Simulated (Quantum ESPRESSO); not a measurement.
# Rh: Eliashberg function

Rhodium (Rh, space group Fm3̄m, No. 225), with a = 3.832 Å. Computed with PBE in Quantum ESPRESSO: phonons by linear response on 4 × 4 × 4 wavevectors, at the computed lattice constants.

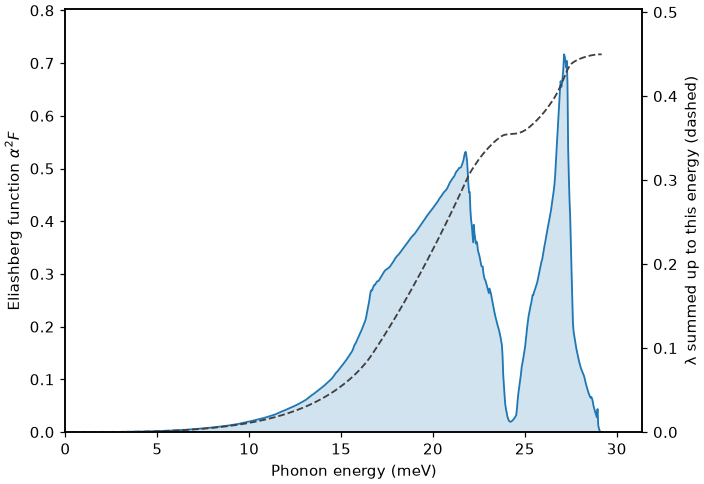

α²F counts the phonons at each energy, weighted by how strongly they scatter electrons at the Fermi level; λ is twice the integral of α²F(ω)/ω. The dashed line ends at λ = 0.45. Half of it comes from phonons under 20.2 meV, although α²F peaks at 27.1 meV: each phonon counts with one over its energy. The logarithmic mean of the phonon energies, weighted by the coupling, is 19.5 meV.

Measured cost of this study's runs, whether or not they are used above (PBE, Rh, 1 atom, k-mesh 16×16×16, cutoff 88 Ry, q-mesh 4×4×4), on shared hosts:

| program | run | hardware | wall time |
| --- | --- | --- | --- |
| Quantum ESPRESSO's ph.x | phonons by linear response | 4 MPI ranks of Arm Neoverse V2 | 43 min |
| Quantum ESPRESSO's matdyn.x | phonon density of states, Eliashberg function | 1 thread of Arm Neoverse V2 | 28 s |

Each time is that of one step. Some steps read the files of earlier runs, which need not all be listed here.

[This study's Quantum ESPRESSO runs used version 7.5.]
